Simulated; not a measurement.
# KBr: n-type power factor against doping

KBr (space group Fm3̄m, No. 225), with a = 6.600 Å, at 600 K. The bands were computed in Quantum ESPRESSO with LDA on 14 × 14 × 14 k-points. The curves assume rigid bands and one relaxation time τ for all carriers.

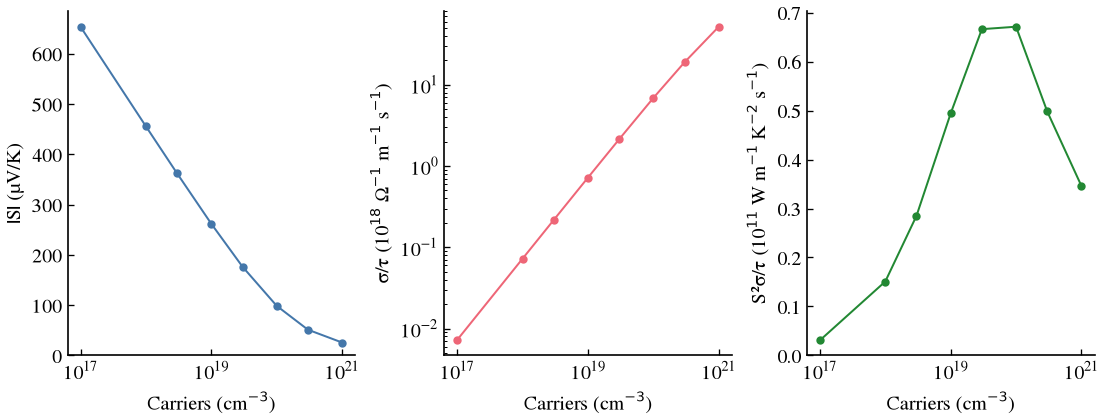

|S| falls with doping while the conductivity rises, so their combination S²σ has a best doping. Of the dopings shown, 10²⁰ cm⁻³ gives the largest S²σ/τ, 6.71 × 10¹⁰ W m⁻¹ K⁻² s⁻¹, with |S| = 99 µV/K. To turn this into a power factor one needs τ, which these bands don't give: with τ = 10 fs it would be 6.7 µW cm⁻¹ K⁻². A crystal with so wide a gap can hardly be doped like this; the curves show what its bands alone would give. Spin–orbit coupling is left out.

Wall times in the study that this comes from, which may hold more runs than are used here (Quantum ESPRESSO's pw.x, LDA, KBr, 2 atoms, cutoff 74 Ry), all on 4 MPI ranks of Arm Neoverse V1, shared host:

| run | k-mesh | dense mesh | wall time |
| --- | --- | --- | --- |
| SCF | 6×6×6 | – | 5.9 s |
| states at fixed density | 14×14×14 | 14×14×14 | 40 s |
| bands at fixed density | – | – | 40 s |

Each time is that of one step. Some steps read the files of earlier runs, which need not all be listed here.

[This study's Quantum ESPRESSO runs used version 7.5.]
